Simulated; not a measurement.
**BN₂ (quartet): inputs that go wrong at a displaced geometry (v1)**

2 inputs are run for BN₂ (quartet) as typed; the log has to tell whether the result can be used and what must change.

Computed with an electronic-structure code, Gaussian basis. Level: the settings change from run to run.

36 further runs of the same task are left out: 12 for a known fault of the program, 12 that didn't finish, 12 set aside as unsound or not needed.

## (1) The geometry

The geometry is a PBE0/def2-TZVP stationary point (not a proven minimum) with its atoms shifted at random (size 0.040 Å).

3 atoms, charge 0, spin multiplicity 4.

Atoms are counted from 1 here; the program's logs count them from 0.

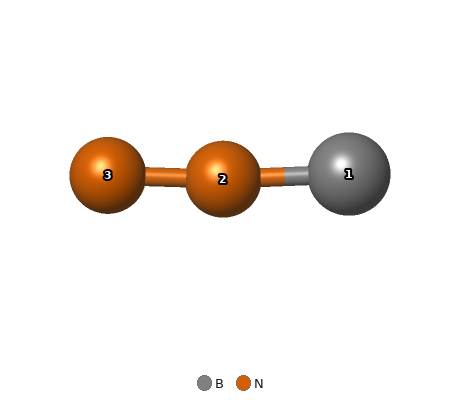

The geometry (boron grey, nitrogen orange); atoms are numbered from 1 in the order of the file.

## (2) Try 1

in.yaml reads:

```yaml
crystal:
  periodic: [false, false, false]
  atoms:
    - {symbol: B, position_ang: [-0.015433, -0.009008, 1.287640]}
    - {symbol: N, position_ang: [-0.016266, -0.025151, -0.037713]}
    - {symbol: N, position_ang: [0.031698, 0.034159, -1.249927]}
basis:
  gaussian: {orbitals: cc-pVDZ}
magnetization: {spin_polarized: false, initial_magnetization: 3}
correlation: {method: fic_mrcisd_q, electrons: outside_noble_gas, active_space: {window: {electrons: 5, orbitals: 5}, states: [{multiplicity: 4, weights: [1, 1]}], root: 2}}
scf: {lower_state_search: full}
```

Launch:

```bash
$ dft run in.yaml --threads 1 --pin off --events-out ev --progress --plain --max-ram 2393MiB
```

The log of the run:

```text
Error: the active space averages no state 2, counted from zero
```

Run time: 0.06 s. Hardware: 1 thread of AMD EPYC, shared host.

**Diagnosis.** The run was refused. The root asked for lies beyond the states averaged. Fix: average more states or name a lower root.

## (3) Try 2

in.yaml reads:

```yaml
crystal:
  periodic: [false, false, false]
  atoms:
    - {symbol: B, position_ang: [-0.015433, -0.009008, 1.287640]}
    - {symbol: N, position_ang: [-0.016266, -0.025151, -0.037713]}
    - {symbol: N, position_ang: [0.031698, 0.034159, -1.249927]}
basis:
  gaussian: {orbitals: cc-pVDZ}
magnetization: {spin_polarized: false, initial_magnetization: 3}
correlation: {method: ccsd_t, frozen_orbitals: {B: 9}}
```

Launched as before.

The log of the run:

```text
Functional definition: HF
  name "HF"
  cite "Fock, Z. Phys. 61, 126 (1930) doi:10.1007/BF01340294"
  parent pbe
  exchange = exact_x
  correlation = 0
Error: "frozen_orbitals" has no count for N
```

Run time: 0.1 s. Hardware: 1 thread of AMD EPYC, shared host.

What is wrong: The run was refused. The frozen-orbital counts are incomplete or too large. To mend it, leave frozen_orbitals out, or give each element a count that its core has.

## (4) Summary

| try | level | ended | cause | time |
| --- | --- | --- | --- | --- |
| 1 | MRCISD+Q(5,5)/cc-pVDZ | refused | the root asked for lies beyond the states averaged | 0.06 s |
| 2 | CCSD(T) on ROHF/cc-pVDZ | refused | the frozen-orbital counts are incomplete or too large | 0.1 s |

2 refused.
